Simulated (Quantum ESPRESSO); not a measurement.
# MnGa4: magnetism against volume

How does volume change the magnetic state of MnGa4?

Program: Quantum ESPRESSO 7.5. Level of theory: PBE; plane waves with GBRV 1.5 PBE potentials, no spin-orbit coupling. Results are calculated unless marked as measured.

## (1) Set-up

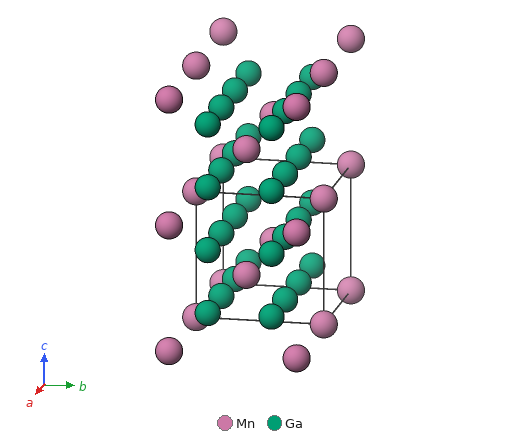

The cell as given, slightly off an axis (manganese pink, gallium teal). 2×1×2 cells are drawn. This picture shows the conventional cell, with its axes. Some periodic images of atoms are drawn too.

As a file:

```cif
data_structure
_symmetry_space_group_name_H-M 'P 1'
_symmetry_Int_Tables_number 1
_cell_length_a 4.8010
_cell_length_b 4.8010
_cell_length_c 4.8010
_cell_angle_alpha 109.471
_cell_angle_beta 109.471
_cell_angle_gamma 109.471
_cell_volume 85.19
loop_
_atom_site_label
_atom_site_type_symbol
_atom_site_fract_x
_atom_site_fract_y
_atom_site_fract_z
_atom_site_occupancy
Mn1 Mn 0.00000 0.00000 0.00000 1
Ga2 Ga 0.00000 0.00000 0.50000 1
Ga3 Ga 0.00000 0.50000 0.00000 1
Ga4 Ga 0.50000 0.00000 0.00000 1
Ga5 Ga 0.50000 0.50000 0.50000 1
```

The cell comes from Materials Project 2023-11-01, a database of computed structures, and need not be the stable phase.

## (2) Volume 0.92, ferro +

All lengths scale alike; the factor is that of the volume. Atoms keep their fractional places. Seeded atoms are those given a starting moment.

pw.in

```
&CONTROL
  calculation = 'scf'
  prefix = 'pwscf'
  outdir = './tmp'
  pseudo_dir = './pseudo'
  disk_io = 'nowf'
  tprnfor = .true.
  tstress = .true.
/
&SYSTEM
  ibrav = 0
  celldm(1) = 8
  nat = 5
  ntyp = 2
  ecutwfc = 40
  ecutrho = 280
  nbnd = 59
  occupations = 'smearing'
  smearing = 'fd'
  degauss = 0.00367493
  nspin = 2
  starting_magnetization(1) = 0.2333
  starting_magnetization(2) = 0
/
&ELECTRONS
  conv_thr = 1d-08
  electron_maxstep = 150
  mixing_beta = 0.3
/
ATOMIC_SPECIES
Mn     54.9380 mn_pbe_v1.5.uspp.F.UPF
Ga     69.7230 ga_pbe_v1.4.uspp.F.UPF
CELL_PARAMETERS alat
  -0.6368103817504    0.6368103817504    0.6368103817504
   0.6368103817504   -0.6368103817504    0.6368103817504
   0.6368103817504    0.6368103817504   -0.6368103817504
ATOMIC_POSITIONS crystal
Mn      0.0000000000    0.0000000000    0.0000000000
Ga      0.0000000000    0.0000000000    0.5000000000
Ga      0.0000000000    0.5000000000    0.0000000000
Ga      0.5000000000    0.0000000000    0.0000000000
Ga      0.5000000000    0.5000000000    0.5000000000
K_POINTS automatic
8 8 8 0 0 0
```

On the command line:

```sh
> OMP_NUM_THREADS=1 mpirun -n 4 pw.x -nk 4 -in pw.in > pw.out
```

Log:

```text
Program PWSCF v.7.5 starts

     Message from routine setup:
     using ibrav=0 with symmetry is DISCOURAGED, use correct ibrav instead

     K-points division:     npool     =       4
     Subspace diagonalization in iterative solution of the eigenvalue problem:

     bravais-lattice index     =            0
     lattice parameter (alat)  =       8.0000  a.u.
     unit-cell volume          =     528.8839 (a.u.)^3
     number of atoms/cell      =            5
     number of atomic types    =            2
     number of electrons       =        91.00
     number of Kohn-Sham states=           59
     kinetic-energy cutoff     =      40.0000  Ry
     charge density cutoff     =     280.0000  Ry
     scf convergence threshold =      1.0E-08
     mixing beta               =       0.3000
     number of iterations used =            8  plain     mixing
     Exchange-correlation=  SLA  PW   PBX  PBC
                           (   1   4   3   4   0   0   0)

     celldm(1)=   8.000000  celldm(2)=   0.000000  celldm(3)=   0.000000
     celldm(4)=   0.000000  celldm(5)=   0.000000  celldm(6)=   0.000000

     crystal axes: (cart. coord. in units of alat)
               a(1) = (  -0.636810   0.636810   0.636810 )
               a(2) = (   0.636810  -0.636810   0.636810 )
               a(3) = (   0.636810   0.636810  -0.636810 )

     reciprocal axes: (cart. coord. in units 2 pi/alat)
               b(1) = ( -0.000000  0.785163  0.785163 )
               b(2) = (  0.785163 -0.000000  0.785163 )
               b(3) = (  0.785163  0.785163  0.000000 )

     PseudoPot. # 1 for Mn read from file:
     mn_pbe_v1.5.uspp.F.UPF
     Pseudo is Ultrasoft + core correction, Zval = 15.0

     PseudoPot. # 2 for Ga read from file:
     ga_pbe_v1.4.uspp.F.UPF
     Pseudo is Ultrasoft + core correction, Zval = 19.0

     atomic species   valence    mass     pseudopotential
     Mn               15.00    54.93800     Mn( 1.00)
     Ga               19.00    69.72300     Ga( 1.00)

     Starting magnetic structure
     atomic species   magnetization
     Mn              0.233
     Ga              0.000

     48 Sym. Ops., with inversion, found

   Cartesian axes

     site n.     atom                  positions (alat units)
         1        Mn     tau(   1) = (   0.0000000   0.0000000   0.0000000  )
         2        Ga     tau(   2) = (   0.3184052   0.3184052  -0.3184052  )
         3        Ga     tau(   3) = (   0.3184052  -0.3184052   0.3184052  )
         4        Ga     tau(   4) = (  -0.3184052   0.3184052   0.3184052  )
         5        Ga     tau(   5) = (   0.3184052   0.3184052   0.3184052  )

     number of k points=    29  Fermi-Dirac smearing, width (Ry)=  0.0037
                       cart. coord. in units 2pi/alat
        k(    1) = (   0.0000000   0.0000000   0.0000000), wk =   0.0019531
        k(    2) = (   0.0981454   0.0981454   0.0000000), wk =   0.0234375
        k(    3) = (   0.1962908   0.1962908   0.0000000), wk =   0.0234375
        k(    4) = (   0.2944362   0.2944362   0.0000000), wk =   0.0234375
        k(    5) = (  -0.3925815  -0.3925815   0.0000000), wk =   0.0117188
        [... 24 further k-points ...]

     Dense  grid:    41907 G-vectors     FFT dimensions: (  48,  48,  48)

     Smooth grid:    18053 G-vectors     FFT dimensions: (  36,  36,  36)

     Check: negative core charge=   -0.000019
     Generating pointlists ...
     new r_m :   0.2275 (alat units)  1.8199 (a.u.) for type    1
     new r_m :   0.2275 (alat units)  1.8199 (a.u.) for type    2

     Initial potential from superposition of free atoms

     starting charge      86.4999, renormalised to      91.0000
     Starting wfcs are   61 randomized atomic wfcs

     Self-consistent Calculation

     iteration #  1     ecut=    40.00 Ry     beta= 0.30
     Davidson diagonalization with overlap
     ethr =  1.00E-02,  avg # of iterations =  5.7

     total energy              =   -1864.88544641 Ry
     estimated scf accuracy    <      31.44791637 Ry

     total magnetization       =     1.43 Bohr mag/cell
     absolute magnetization    =     2.22 Bohr mag/cell

     iteration #  2     ecut=    40.00 Ry     beta= 0.30
     Davidson diagonalization with overlap
     ethr =  1.00E-02,  avg # of iterations =  2.1

     total energy              =   -1872.58572763 Ry
     estimated scf accuracy    <       0.34387286 Ry

     total magnetization       =     0.92 Bohr mag/cell
     absolute magnetization    =     2.02 Bohr mag/cell

     [... further iterations left out ...]

     iteration # 13     ecut=    40.00 Ry     beta= 0.30
     Davidson diagonalization with overlap
     ethr =  1.79E-08,  avg # of iterations =  1.9

     total energy              =   -1872.60866198 Ry
     estimated scf accuracy    <       0.00000041 Ry

     total magnetization       =     0.62 Bohr mag/cell
     absolute magnetization    =     0.74 Bohr mag/cell

     iteration # 14     ecut=    40.00 Ry     beta= 0.30
     Davidson diagonalization with overlap
     ethr =  4.53E-10,  avg # of iterations =  4.5

     Magnetic moment per site  (integrated on atomic sphere of radius R)
     atom   1 (R=0.227)  charge= 13.2078  magn=  0.5794
     atom   2 (R=0.227)  charge= 16.8834  magn= -0.0045
     atom   3 (R=0.227)  charge= 16.8834  magn= -0.0045
     atom   4 (R=0.227)  charge= 16.8834  magn= -0.0045
     atom   5 (R=0.227)  charge= 16.8834  magn= -0.0045

     End of self-consistent calculation

     [... lines left out ...]
     the Fermi energy is    13.8231 ev

!    total energy              =   -1872.60866238 Ry
     estimated scf accuracy    <          8.3E-09 Ry
     smearing contrib. (-TS)   =      -0.00118822 Ry
     internal energy E=F+TS    =   -1872.60747416 Ry

     The total energy is F=E-TS. E is the sum of the following terms:
     one-electron contribution =   -1443.09481865 Ry
     hartree contribution      =     765.84420351 Ry
     xc contribution           =    -221.05293578 Ry
     ewald contribution        =    -974.30392324 Ry

     total magnetization       =     0.61 Bohr mag/cell
     absolute magnetization    =     0.74 Bohr mag/cell

     convergence has been achieved in  14 iterations

     Forces acting on atoms (cartesian axes, Ry/au):

     atom    1 type  1   force =    -0.00000000   -0.00000000    0.00000000
     atom    2 type  2   force =    -0.00000000   -0.00000000    0.00000000
     atom    3 type  2   force =     0.00000000    0.00000000    0.00000000
     atom    4 type  2   force =    -0.00000000   -0.00000000   -0.00000000
     atom    5 type  2   force =    -0.00000000   -0.00000000    0.00000000

     Total force =     0.000000     Total SCF correction =     0.000000

     Computing stress (Cartesian axis) and pressure

          total   stress  (Ry/bohr**3)                   (kbar)     P=      124.79
   0.00084831   0.00000000   0.00000000          124.79        0.00        0.00
   0.00000000   0.00084831   0.00000000            0.00      124.79        0.00
   0.00000000   0.00000000   0.00084831            0.00        0.00      124.79

=------------------------------------------------------------------------------=
   JOB DONE.
=------------------------------------------------------------------------------=
```

Elapsed: 66 s, on 4 MPI ranks of Arm Neoverse V1, shared host; peak memory 0.55 GiB.

Spin moment in the atom's sphere by atom:

| atom | spin moment in the atom's sphere (μB) |
| --- | --- |
| Mn1 | 0.579 |
| Ga2 | -0.004 |
| Ga3 | -0.004 |
| Ga4 | -0.004 |
| Ga5 | -0.004 |

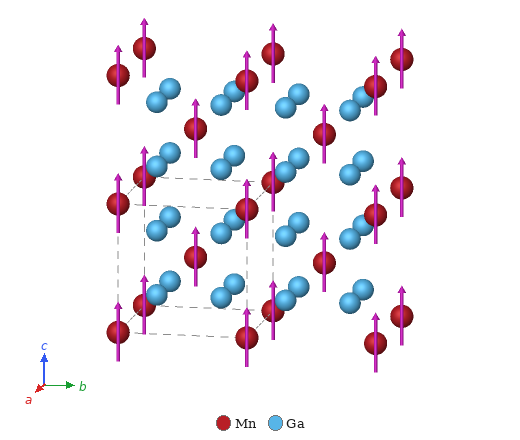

Spin moment in the atom's sphere as arrows, the longest 0.579 μB. Up and down stand for the sign. Arrows give size and sign along the axis of quantisation, drawn up and down the page. 1×2×2 conventional cells are drawn. Some periodic images of atoms are drawn too.

Read from the output:

```yaml
smearing_term_ts: 0.01617 eV
pressure: 12.48 GPa
magnetization: 0.615 μB
absolute_magnetization: 0.741 μB
final_state: ferromagnetic
```

## (3) Volume 0.92, antiferro q=(1/2,1/2,1/2) +-

The wavevector q is in fractions of the reciprocal vectors of the crystal's primitive cell, as the cells of these inputs are built from it; moments change sign between cells as cos(2π q·R).

pw.in

```
&CONTROL
  calculation = 'scf'
  prefix = 'pwscf'
  outdir = './tmp'
  pseudo_dir = './pseudo'
  disk_io = 'nowf'
  tprnfor = .true.
  tstress = .true.
/
&SYSTEM
  ibrav = 0
  celldm(1) = 8
  nat = 10
  ntyp = 3
  ecutwfc = 40
  ecutrho = 280
  nbnd = 110
  occupations = 'smearing'
  smearing = 'fd'
  degauss = 0.00367493
  nspin = 2
  starting_magnetization(1) = 0.2333
  starting_magnetization(2) = -0.2333
  starting_magnetization(3) = 0
/
&ELECTRONS
  conv_thr = 2d-08
  electron_maxstep = 150
  mixing_beta = 0.3
/
ATOMIC_SPECIES
Mn1    54.9380 mn_pbe_v1.5.uspp.F.UPF
Mn2    54.9380 mn_pbe_v1.5.uspp.F.UPF
Ga     69.7230 ga_pbe_v1.4.uspp.F.UPF
CELL_PARAMETERS alat
  -1.2736207635008    1.2736207635008    1.2736207635008
   0.0000000000000    0.0000000000000    1.2736207635008
   0.0000000000000    1.2736207635008    0.0000000000000
ATOMIC_POSITIONS crystal
Mn1     0.0000000000    0.0000000000    0.0000000000
Mn2     0.5000000000    0.0000000000    0.0000000000
Ga      0.7500000000    0.0000000000    0.5000000000
Ga      0.2500000000    0.0000000000    0.5000000000
Ga      0.7500000000    0.5000000000    0.0000000000
Ga      0.2500000000    0.5000000000    0.0000000000
Ga      0.2500000000    0.0000000000    0.0000000000
Ga      0.7500000000    0.0000000000    0.0000000000
Ga      0.7500000000    0.5000000000    0.5000000000
Ga      0.2500000000    0.5000000000    0.5000000000
K_POINTS automatic
4 8 8 0 0 0
```

Log:

```text
     [... lines left out ...]
Program PWSCF v.7.5 starts
     [... lines left out ...]
     number of atoms/cell      =           10
     [... lines left out ...]
     number of electrons       =       182.00
     number of Kohn-Sham states=          110
     kinetic-energy cutoff     =      40.0000  Ry
     charge density cutoff     =     280.0000  Ry
     scf convergence threshold =      2.0E-08
     [... lines left out ...]
     48 Sym. Ops., with inversion, found
     [... lines left out ...]
     number of k points=    19  Fermi-Dirac smearing, width (Ry)=  0.0037
     [... lines left out ...]
     iteration # 15     ecut=    40.00 Ry     beta= 0.30
     [... lines left out ...]
     Magnetic moment per site  (integrated on atomic sphere of radius R)
     atom   1 (R=0.227)  charge= 13.2027  magn=  0.9237
     atom   2 (R=0.227)  charge= 13.2028  magn= -0.9237
     atom   3 (R=0.227)  charge= 16.8833  magn= -0.0000
     atom   4 (R=0.227)  charge= 16.8833  magn= -0.0000
     atom   5 (R=0.227)  charge= 16.8833  magn= -0.0000
     atom   6 (R=0.227)  charge= 16.8833  magn= -0.0000
     atom   7 (R=0.227)  charge= 16.8834  magn= -0.0000
     atom   8 (R=0.227)  charge= 16.8834  magn= -0.0000
     atom   9 (R=0.227)  charge= 16.8834  magn= -0.0000
     atom  10 (R=0.227)  charge= 16.8834  magn= -0.0000
     [... lines left out ...]
     the Fermi energy is    13.8172 ev
!    total energy              =   -3745.22126562 Ry
     estimated scf accuracy    <       0.00000001 Ry
     smearing contrib. (-TS)   =      -0.00118173 Ry
     [... lines left out ...]
     total magnetization       =    -0.00 Bohr mag/cell
     absolute magnetization    =     2.37 Bohr mag/cell
     convergence has been achieved in  15 iterations
     [... lines left out ...]
     Total force =     0.000211     Total SCF correction =     0.000411
     [... lines left out ...]
          total   stress  (Ry/bohr**3)                   (kbar)     P=      127.25
     [... lines left out ...]
```

Wall time 5.1 min (4 MPI ranks); peak memory 1.1 GiB.

Spin moment in the atom's sphere by atom:

| atom | spin moment in the atom's sphere (μB) |
| --- | --- |
| Mn1 | 0.924 |
| Mn2 | -0.924 |
| Ga3 | 0.000 |
| Ga4 | 0.000 |
| Ga5 | 0.000 |
| Ga6 | 0.000 |
| Ga7 | 0.000 |
| Ga8 | 0.000 |
| Ga9 | 0.000 |
| Ga10 | 0.000 |

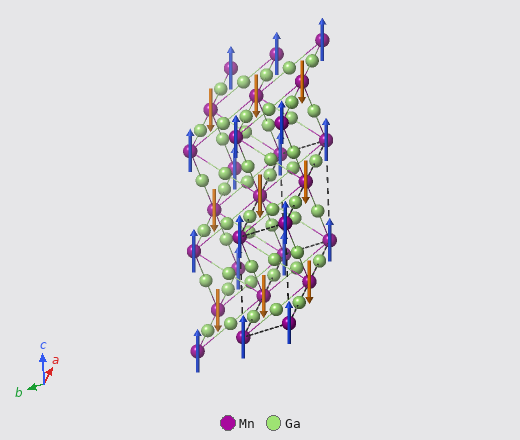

Spin moment in the atom's sphere as arrows, the longest 0.924 μB. Up and down stand for the sign. Arrows give size and sign along the axis of quantisation, drawn up and down the page. The two directions have two colours. 1×2×2 cells are drawn. Some periodic images of atoms are drawn too.

Read from the output:

```yaml
smearing_term_ts: 0.01608 eV
pressure: 12.73 GPa
magnetization: 0 μB
absolute_magnetization: 2.372 μB
final_state: antiferromagnetic
```

## (4) Volume 0.92, no spin polarisation

pw.in

```
&CONTROL
  calculation = 'scf'
  prefix = 'pwscf'
  outdir = './tmp'
  pseudo_dir = './pseudo'
  disk_io = 'nowf'
  tprnfor = .true.
  tstress = .true.
/
&SYSTEM
  ibrav = 0
  celldm(1) = 8
  nat = 5
  ntyp = 2
  ecutwfc = 40
  ecutrho = 280
  nbnd = 57
  occupations = 'smearing'
  smearing = 'fd'
  degauss = 0.00367493
/
&ELECTRONS
  conv_thr = 1d-08
  electron_maxstep = 150
  mixing_beta = 0.3
/
ATOMIC_SPECIES
Mn     54.9380 mn_pbe_v1.5.uspp.F.UPF
Ga     69.7230 ga_pbe_v1.4.uspp.F.UPF
CELL_PARAMETERS alat
  -0.6368103817504    0.6368103817504    0.6368103817504
   0.6368103817504   -0.6368103817504    0.6368103817504
   0.6368103817504    0.6368103817504   -0.6368103817504
ATOMIC_POSITIONS crystal
Mn      0.0000000000    0.0000000000    0.0000000000
Ga      0.0000000000    0.0000000000    0.5000000000
Ga      0.0000000000    0.5000000000    0.0000000000
Ga      0.5000000000    0.0000000000    0.0000000000
Ga      0.5000000000    0.5000000000    0.5000000000
K_POINTS automatic
8 8 8 0 0 0
```

Log:

```text
     [... lines left out ...]
Program PWSCF v.7.5 starts
     [... lines left out ...]
     number of atoms/cell      =            5
     [... lines left out ...]
     number of electrons       =        91.00
     number of Kohn-Sham states=           57
     kinetic-energy cutoff     =      40.0000  Ry
     charge density cutoff     =     280.0000  Ry
     scf convergence threshold =      1.0E-08
     [... lines left out ...]
     48 Sym. Ops., with inversion, found
     [... lines left out ...]
     number of k points=    29  Fermi-Dirac smearing, width (Ry)=  0.0037
     [... lines left out ...]
     iteration # 13     ecut=    40.00 Ry     beta= 0.30
     [... lines left out ...]
     the Fermi energy is    13.8875 ev
!    total energy              =   -1872.60725814 Ry
     estimated scf accuracy    <          4.0E-09 Ry
     smearing contrib. (-TS)   =      -0.00233590 Ry
     [... lines left out ...]
     convergence has been achieved in  13 iterations
     [... lines left out ...]
     Total force =     0.000000     Total SCF correction =     0.000000
     [... lines left out ...]
          total   stress  (Ry/bohr**3)                   (kbar)     P=      124.43
     [... lines left out ...]
```

Run time: 33 s. Hardware: 4 MPI ranks; peak memory 0.45 GiB.

This step gave:

| Property | Result |
| --- | --- |
| smearing term TS | 0.03178 eV |
| pressure | 12.44 GPa |
| final state | non-magnetic (no spin polarisation) |

(Part 1 of 2 ends here.)

[Logs and program files are shortened in this print: banners, set-up blocks, solver, clock and traceback lines can be left out without a mark of their own.]

[Logs are printed without paths, hosts, clocks, repeated set-up lines and the standing remarks that a program may print on its own settings, such as how far it seeks lower states.]

[Hosts, paths, dates, database ids (printed as entryN), source tags and the programs' standing remarks are cut or masked in the printed files.]

[Where a cell is said to come from a database of computed structures, the database is the Materials Project.]
